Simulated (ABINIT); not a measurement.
# Electron bands of LiBH₄

LiBH₄ in the cubic space group F4̄3m, a = 5.711 Å. The bands below were computed with PBEsol in ABINIT (a plane-wave cutoff of 925 eV). Dots are the computed points. Zero is the top of the valence band.

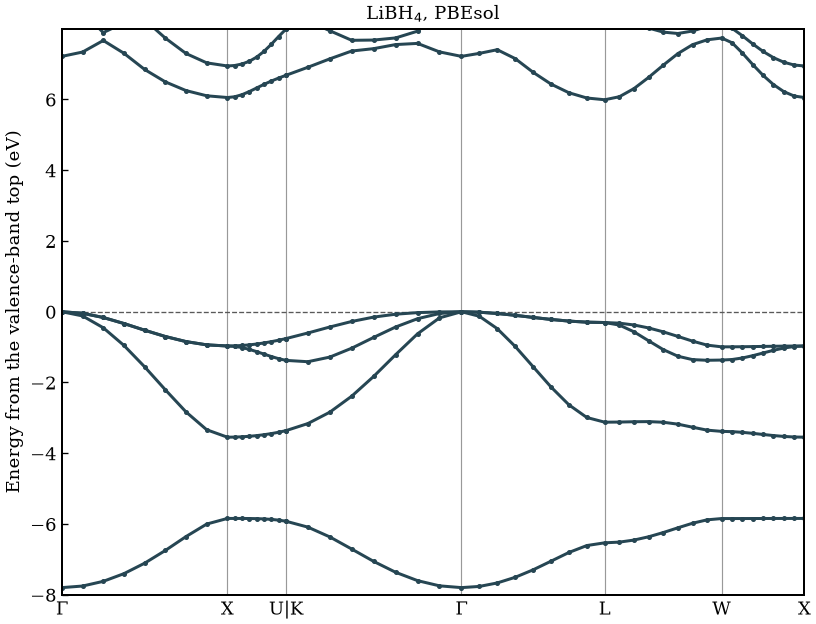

**Where on the path does the valence band peak?** At Γ.

**Where does the lowest empty state lie?** At L.

**Is the gap on this path direct, and how large is it?** Indirect, 5.99 eV; the smallest vertical gap is 6.30 eV.

Gaps from PBEsol tend to fall short of measured ones, often by a third or more. Whether LiBH₄ takes this structure at room conditions isn't tested here.

Wall times in the study that this comes from, which may hold more runs than are used here (ABINIT, PBEsol, LiBH4, 6 atoms, cutoff 34 Ha), all on 1 thread of Arm Neoverse V2, shared host:

| run | k-mesh | wall time |
| --- | --- | --- |
| SCF | 6×6×6 | 17 s |
| bands | – | 20 s |

Each time is that of one step. Some steps read the files of earlier runs, which need not all be listed here.
